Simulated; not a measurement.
# Li_i (void) in SiC (F-43m), charge 0, part 2 of 2

How does the lattice of SiC (F-43m) respond to Li_i (void) at charge 0, and which states lie at the filling edge? The model is a cell of 54 host atoms with 1 Li put in.

Plane-wave PAW DFT, r2SCAN; relaxation and single points of a defect supercell.

So far: The starting structure; Relaxation, r2SCAN.

## Step 2: Relaxation, r2SCAN (continued)

Level of this step: plane-wave PAW DFT, r2SCAN; relaxation of all atoms of a defect supercell; PAW set soft_1.

The steps of the relaxation:

```tsv
step	energy less that of the first step (eV)	largest force component (eV/Å)
1	0.0000	3.9370
2	-2.4092	1.9559
3	-3.0682	0.0666
4	-3.0676	0.0927
5	-3.0698	0.0140
6	-3.0699	0.0094
```

Relaxation step 4 was tried and not accepted.

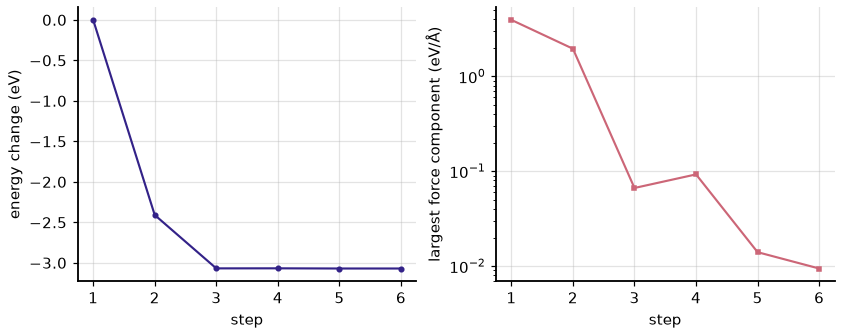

Energy and largest force along the relaxation.

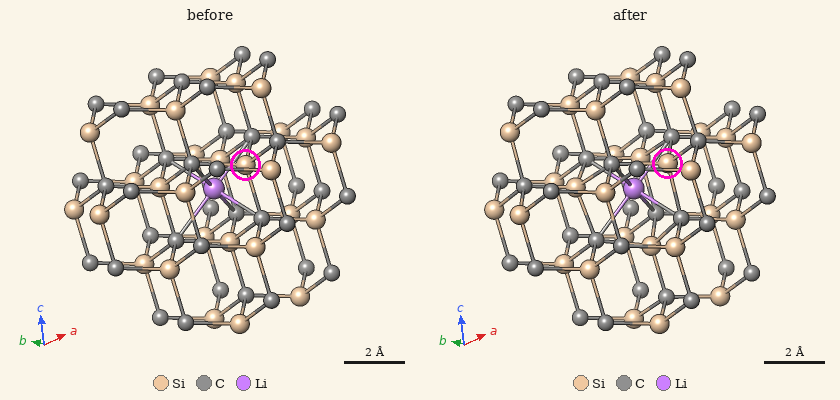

Before and after: the atoms that start within 5 Å of the centre. Si19, which moves most, is ringed if it is among them.

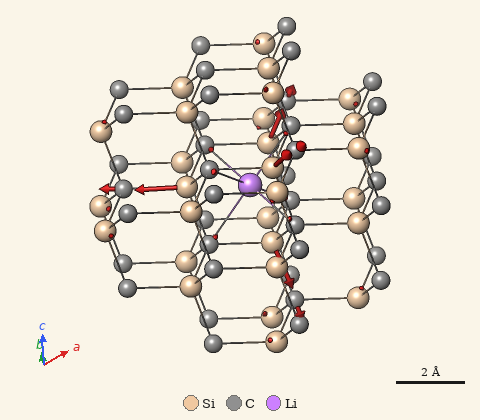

Displacements in the relaxation from the typed sites near the centre, exaggerated, the mean shift taken out; the longest in the cell stands for 0.14 Å.

The atoms that moved most (Å, from the sites as typed, ahead of the random displacement, the mean shift of all atoms taken out):

```tsv
atom	dx	dy	dz	length
Si19	-0.077	0.082	-0.085	0.141
Si7	0.082	-0.085	-0.077	0.141
Si29	-0.085	-0.077	0.082	0.141
Si25	0.081	0.080	0.081	0.140
C26	0.032	0.033	0.032	0.056
C32	-0.034	0.033	-0.031	0.056
C44	0.032	-0.031	-0.033	0.056
C28	-0.031	-0.033	0.032	0.055
```

The largest force component ends at 0.0094 eV/Å, within the tolerance of 0.02 eV/Å. The energy fell by 3.07 eV, counted from the randomly displaced start.

Neighbours of Li55 at the end:

```tsv
atom	distance (Å)
Si19	2.026
Si7	2.026
Si29	2.027
Si25	2.028
C2	2.158
C12	2.160
C24	2.160
C20	2.161
C8	2.162
C30	2.163
```

## Step 3: Levels and charges at this geometry

This run also reports how far each state near the gap is spread, and the spin density at the nuclei.

File q0_M1.point/input.yaml:

```yaml
crystal:
  checkpoint: "../q0_M1.relax.run"
  host: checkpoint
basis:
  ecutwfc: 500
  xc_grid: 2
hamiltonian:
  xc: r2scan
  pseudopotentials: { kind: paw, paw: { folder: soft_1 } }
kpoints:
  mp_grid: { grid: [2, 2, 2], shift: [0.5, 0.5, 0.5] }
magnetization:
  spin_polarized: true
  initial_magnetization: 1
  spin_locking: { lock_magnetization: hard }
scf:
  occupations: { method: fixed }
  max_iter: 60
output:
  forces: true
  eigenvalues: true
  charged_corrections:
    epsilon: 7.06
    static_epsilon: 10.43
    defect_position: [0.25, 0.25, 0.916667]
  eigenstates: { localisation: true }
  populations: true
  efg: {}
  band_densities: [{ bands: [v1, v1] }, { bands: [c1, c1] }]
  write_density: true
  write_potential: true
  volumetric_format: npy
checkpoint:
  read: "../q0_M1.relax.run"
  write: "../q0_M1.point.run"
  compress: false
  write_wavefunctions: false
  write_every: 100000
```

Launch:

```bash
> dft run input.yaml --threads 4 --pin off --max-ram 7536MiB --backend cpu --events-out ev --progress --plain --runs-dir out
```

Numbers of over 12 decimals in the logs are rounded to 6 here.

What it wrote:

```text
[...]
crystal.checkpoint: the structure is that of <dir>, a `relax` run, at its step 6: its result, under r2scan at a charge of 0 e; 55 atoms read, 0 with a starting moment; crystal.structure_sha256 for this input is
[...]
Crystal: 55 atoms, lattice volume = 558.142 Å³
Basis set: ecut = 500 eV, 14163 PW (Γ), exchange–correlation on 144×144×144 points (8 copies of the dense FFT grid, shifted against one another)
Bands: 165, of which v1, the nominal top of the filled ones, is band 110 counted from 1 (109 counted from 0)
Symmetry: 1 space group operations
[...]
k-points: 4 of 8 (time reversal used)
[...]
Stability of the state it starts from, as read at its close in the collinear treatment: not read, because the mixer in use, unlike msr1, does not test its closes by its own steps (another_mixer); its run was given moments
Starting moments: Σ|m| = 1 μB on 55 of 55 sites; this step starts from the density that it was given
[...]
SCF iter   1: F=—  HF=-24267.380382 eV  |F-HF|=—  |Δ(HF+E_count)|=         —  Δρ=2.71e-7 (↑2.63e-7 ↓2.71e-7)  dr2=1.33e-9  dr2_τ=4.67e-12  dr2_m=1.25e-12  M=1.000 μB ∫|m|=1.036 μB  β_m=1.20  ethr=1.99e-12  ⟨swp⟩=3.5  Hψ=3082  notcnv=0
[...]
SCF iter   2: F=-24267.380382 eV  HF=-24267.380382 eV  |F-HF|=2.26e-10  |Δ(HF+E_count)|=  1.67e-10  Δρ=2.00e-7 (↑2.00e-7 ↓2.00e-7)  dr2=7.23e-10  dr2_τ=2.51e-12  dr2_m=6.27e-14  M=1.000 μB ∫|m|=1.036 μB  ethr=1.00e-12  ⟨swp⟩=6.0  Hψ=5173  notcnv=0
SCF 1 converged in 2 iterations: F = -24267.380382 eV  dr2 = 7.23e-10
[...]
this state was not tested for a lower state beside it, because the mixer in use, unlike msr1, does not test its closes by its own steps (another_mixer; see scf.mixing.algorithm and scf.lower_state_search)
SCF converged after 2 iterations
Magnetization: 1.0000 μB (110.0000 up, 109.0000 down)
Absolute magnetization: 1.0404 μB (∫|ρ↑−ρ↓|, with the PAW one-centre terms)
[...]
Per-site moments (μB) at R_I (Å): [(0.00433589, 0.775829), (0.00217749, 0.783203), (0.00435892, 0.776514), [... 52 left out ...]
Free energy (F): -24267.380382 eV
[...]
Internal energy: -24267.380382 eV  (E = F + TS)
E sigma→0 (E₀):  -24267.380382 eV
Fermi energy:    11.901651 (↑ 12.091408, ↓ 9.358402) eV
[...]
--- Forces (eV/Å), atoms counted from 1 ---
  atom   1  Si    -0.00051717    -0.00065405    -0.00128915
  atom   2  C     -0.00035847     0.00000589     0.00171022
  [... 4 atoms left out ...]
  atom   7  Si    -0.00415928     0.00293137    -0.00480351
  atom   8  C      0.00065064    -0.00237631     0.00029996
  [... 3 atoms left out ...]
  atom  12  C     -0.00018610     0.00041362     0.00052710
  [... 6 atoms left out ...]
  atom  19  Si    -0.00168537     0.00073436     0.00273454
  atom  20  C      0.00105188    -0.00305997    -0.00077518
  [... 3 atoms left out ...]
  atom  24  C      0.00141266    -0.00093802    -0.00000252
  atom  25  Si    -0.00673185     0.00481257    -0.00190129
  [... 3 atoms left out ...]
  atom  29  Si     0.00319800    -0.00454228    -0.00273523
  atom  30  C     -0.00057747     0.00007285    -0.00296125
  [... 24 atoms left out ...]
  atom  55  Li     0.00030806     0.00223605     0.00950869
  max |Σ_I F_I| component: 4.06e-3 eV/Å
--- PAW observables at the nuclei: V_zz in 10²¹ V/m², potentials from the cell's mean, atoms counted from 1 ---
  [... 12 lines on atoms farther from the defect left out ...]
  atom   7  Si V_zz =    -4.209780   η = 0.0341   by run symmetry: allowed
            electrostatic potential = -1361.465376 V   contact ρ = 12851.202846 e/Å³   contact ρ_s (e/Å³): all electrons +0.053581, valence +0.049791
  atom   8  C  V_zz =    +0.476320   η = 0.5662   by run symmetry: allowed
[...]
atom  12  C  V_zz =    +0.447952   η = 0.5419   by run symmetry: allowed
[...]
atom  19  Si V_zz =    -4.210104   η = 0.0312   by run symmetry: allowed
[...]
atom  20  C  V_zz =    +0.477069   η = 0.5697   by run symmetry: allowed
[...]
atom  24  C  V_zz =    +0.447849   η = 0.5388   by run symmetry: allowed
[...]
atom  25  Si V_zz =    -4.093601   η = 0.0025   by run symmetry: allowed
[...]
atom  29  Si V_zz =    -4.199611   η = 0.0314   by run symmetry: allowed
[...]
atom  30  C  V_zz =    +0.474943   η = 0.5715   by run symmetry: allowed
[...]
atom  55  Li V_zz =    -0.001436   η = 0.6149   by run symmetry: allowed
[...]
--- Band table (eV; the first three rows and the last of 8) ---
[...]
[... further k-points left out ...]
--- Löwdin populations: 55 sites ---
  site symbol       q [e]    m [muB]
     0     Si      2.9620     0.0239
     1      C      4.9789     0.0081
  [... 4 atoms left out ...]
     6     Si      3.0552     0.0315
     7      C      4.9782     0.0069
  [... 3 atoms left out ...]
    11      C      4.9789     0.0083
  [... 6 atoms left out ...]
    18     Si      3.0553     0.0313
    19      C      4.9783     0.0072
  [... 3 atoms left out ...]
    23      C      4.9788     0.0080
    24     Si      3.0537     0.0300
  [... 3 atoms left out ...]
    28     Si      3.0551     0.0314
    29      C      4.9780     0.0069
  [... 24 atoms left out ...]
    54     Li      2.1278     0.0016
  spilling = 0.010725 (of n_electrons = 219.000000)
--- Band densities, each state counted as filled ---
  window                                       electrons  max residual (eV)  cut levels
  bands: [v1, v1]                    1.000000 + 1.000000             4.4e-6           0
  bands: [c1, c1]                    1.000000 + 1.000000             1.8e-5           0
```

Elapsed: 60 s, on 4 threads of Arm Neoverse V1, shared host; peak memory 2.7 GiB.

States next to the filling edge at the first k-point, on the run's own zero (eigenstates.tsv). The participation number counts the atoms that a state is spread over, of 55; bands count from 0.

```tsv
spin	band	energy (eV)	occupation	participation	largest share on	share
down	103	8.616	1.00	36.8	C22	0.04
down	104	8.721	1.00	38.9	C6	0.05
down	105	8.823	1.00	42.1	C6	0.04
down	106	8.823	1.00	42.1	C6	0.04
down	107	9.358	1.00	39.5	C4	0.04
down	108	9.358	1.00	39.5	C18	0.04
down	109	12.232	0.00	49.7	Si7	0.03
down	110	12.243	0.00	49.9	Si19	0.03
down	111	12.496	0.00	48.9	Si27	0.03
down	112	12.989	0.00	47.5	Si19	0.04
down	113	13.004	0.00	48.6	Si7	0.03
up	104	8.703	1.00	38.8	C6	0.05
up	105	8.815	1.00	42.2	C6	0.04
up	106	8.815	1.00	42.2	C6	0.04
up	107	9.349	1.00	39.5	C4	0.04
up	108	9.349	1.00	39.5	C18	0.04
up	109	12.091	1.00	49.6	Si7	0.03
up	110	12.145	0.00	49.8	Si19	0.03
up	111	12.400	0.00	48.9	Si31	0.03
up	112	12.866	0.00	46.7	Si19	0.04
up	113	12.921	0.00	48.6	Si7	0.03
up	114	13.034	0.00	47.2	Si1	0.03
```

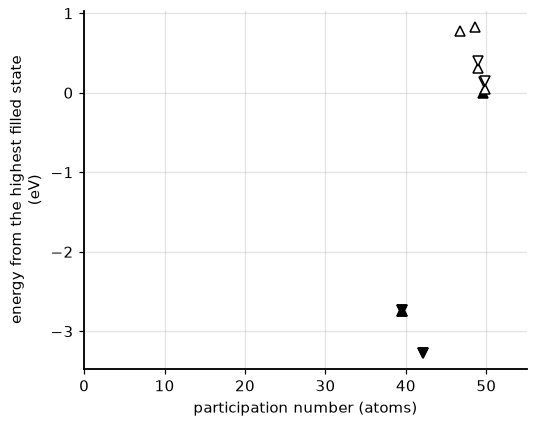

States next to the filling edge at the first k-point: energy against spread. Filled marks are occupied, open marks empty; triangles up and down are the spins.

Löwdin populations of the atoms near the centre, and their excess over far atoms of the same element, which can also hold differences between inequivalent host sites (the log counts sites from 0):

```tsv
atom	distance from the centre (Å)	electrons	excess
Li55	0.01	2.128	-
Si25	2.02	3.054	0.107
Si29	2.02	3.055	0.109
Si7	2.03	3.055	0.109
Si19	2.03	3.055	0.109
C30	2.16	4.978	0.003
C12	2.16	4.979	0.004
C8	2.16	4.978	0.003
```

The atoms' spheres hold 0.17 of the 1 μB, none over 0.01 μB.

Contact couplings A = (2/3) μ0 ge μB gN μN ρs / (2S h), for each element's most abundant magnetic isotope:

```tsv
atom	isotope	distance from the centre (Å)	contact spin density (e/Å³)	A (MHz)
C48	13C	4.87	0.192	32.0
C14	13C	4.87	0.192	32.0
C22	13C	4.87	0.192	31.9
C12	13C	2.16	0.153	25.5
C2	13C	2.16	0.151	25.2
C24	13C	2.16	0.150	25.1
C20	13C	2.16	0.146	24.2
C30	13C	2.16	0.143	23.8
C8	13C	2.16	0.143	23.8
C40	13C	4.87	0.130	21.6
```

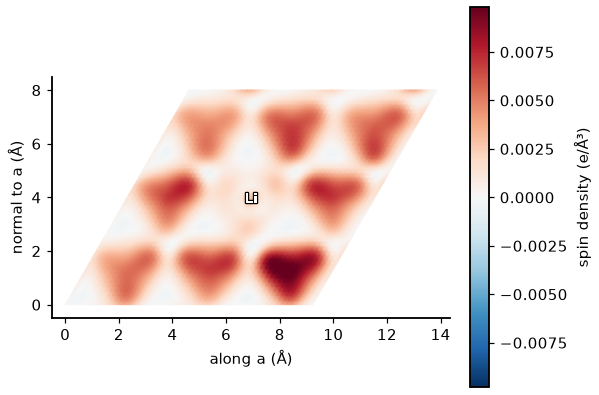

Spin density in the ac plane at fractional y = 0.250, through the centre, with atoms of Li within 0.45 Å of it.

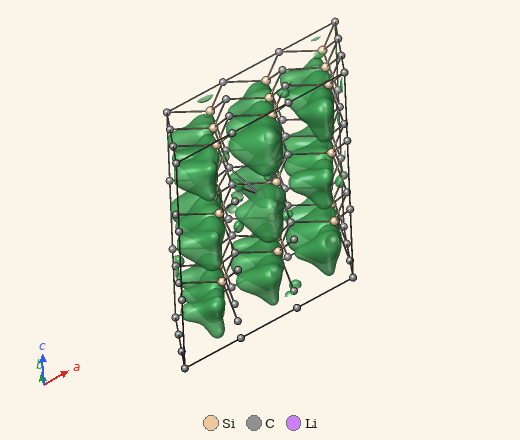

Surface of spin density = 0.0035 e/Å³, which holds about 50 % of the integral of its size. Bonds to atoms that aren't drawn are left out.

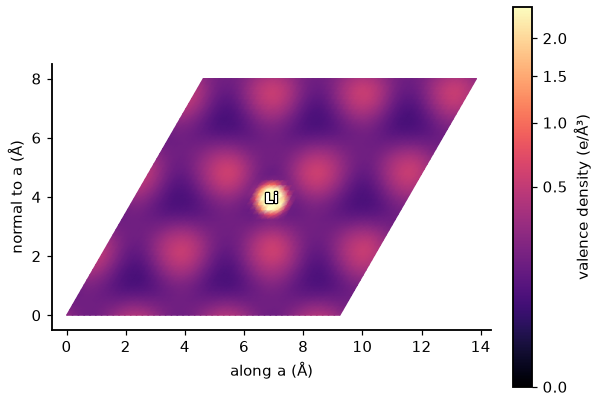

Valence density in the ac plane at fractional y = 0.250, through the centre, with atoms of Li within 0.45 Å of it. It is the smooth field of the valence electrons, not physical close to the nuclei. The colour scale is stretched toward low values.

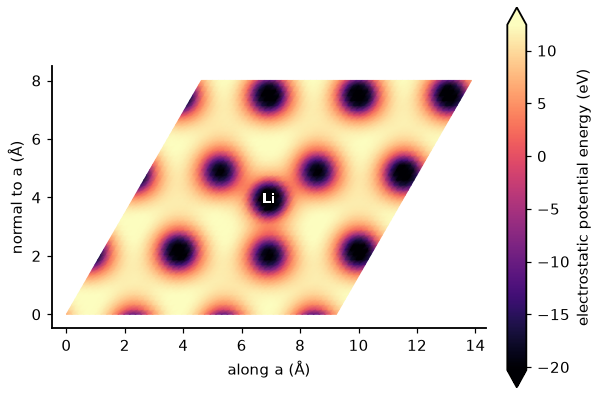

Electrostatic potential energy in the ac plane at fractional y = 0.250, through the centre, with atoms of Li within 0.45 Å of it. With pseudopotentials it is smooth inside the atoms' cores, unlike the true potential.

From the caveats of place-levels on the r2SCAN run of this state at a 2×2×2 shifted mesh, each cut to its opening words:

- charge 0 (1 μB): a band-filling correction moves a carrier to the host's band edge, which changes its energy by -0.316 eV
- charge 0 (1 μB): its alignment with the host at atomic sites is doubtful: the mean over the far sites moves by -0.1437 eV from their farther parts to their nearer, more than [...]
- charge 0 (1 μB): flagged: stability check not made

## Step 4: Outcome

```yaml
charge: 0
total_moment: 1.00 μB, locked in the input
energy_gained_in_the_first_finished_relaxation_of_this_state_as_set_up: 3.07 eV, from the start as set up
largest_displacement_from_the_places_given_at_the_start: 0.14 Å
neighbours_of_li55: Si 2.03, Si 2.03, Si 2.03, Si 2.03, C 2.16, C 2.16, C 2.16, C 2.16, C 2.16, C 2.16 Å
states_at_the_filling_edge: highest filled above lowest empty
```

What this shows: At charge 0 the cell relaxes by 3.07 eV from its start (a figure that depends in part on that start) in its first finished relaxation; after the last one (r2SCAN) atoms stand up to 0.14 Å from the places given at the start. place-levels (r2SCAN) holds charge 0 at 1 μB, and puts (+1/0) at 1.76 eV (with band filling) above the valence top, with a gap of 1.71 eV. The energy fell by 3.070 eV from the randomly displaced start; against the sites as typed, Si19 ends farthest off, by 0.14 Å, once the mean shift is taken out. Under r2SCAN at a 2×2×2 shifted mesh, the highest filled level lies above the lowest empty one, over k-points or spin channels, which fixed occupations don't describe. Under r2SCAN at a 2×2×2 shifted mesh, the place-levels run that reads this state adds a band-filling term of -0.32 eV, which it does where it finds carriers beyond a band edge of the host. Under r2SCAN the spin or a carrier reads as spread out; as far as it is, those hyperfine couplings shrink as the cell grows and aren't those of a centre alone. What this leaves open: r2SCAN makes the gap too small and tends to spread out bound carriers.

[Logs are printed without paths, hosts, clocks, repeated set-up lines and the standing remarks that a program may print on its own settings, such as how far it seeks lower states.]

[Hosts, paths, dates, database ids (printed as entryN), source tags and the programs' standing remarks are cut or masked in the printed files.]

[A defect's name tells the site on which it was built; relaxed atoms can leave that site.]

[For some hosts the program warned that the k-mesh of the response run may be too coarse for force constants and the static dielectric constant; such warnings are not shown here.]
